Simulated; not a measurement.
# Sc 3d states at the surface of Sc

A free-standing slab of Sc with (110) faces, 10 atomic layers thick. Computed with PBEsol (a plane-wave cutoff of 420 eV and 8 × 8 × 1 k-points). Curves are smoothed (Gaussian, σ = 0.15 eV).

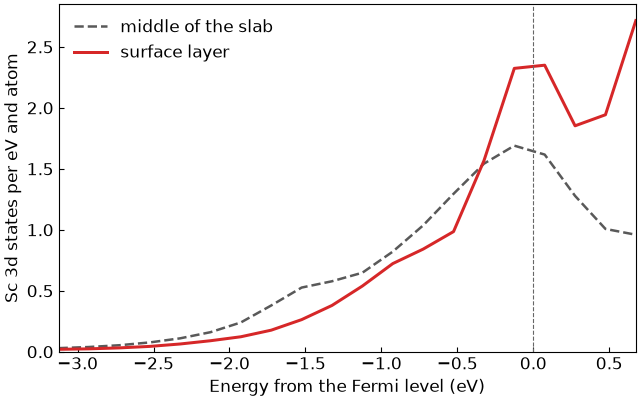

In the range drawn the filled Sc 3d states of a surface atom lie at −0.61 eV on average, those of an atom in the middle of the slab at −0.78 eV. At the Fermi level the surface atom has 2.3 Sc 3d states per eV, the inner one 1.6.

So thin a slab has no true bulk in its middle.

Measured cost: 2.1 min on 4 threads of AMD EPYC 7R13 (Zen 3), shared host (SCF, states at listed k-points, fields at the nuclei and DOS, PBEsol, Sc, 20 atoms, k-mesh 8×8×1, cutoff 420 eV).
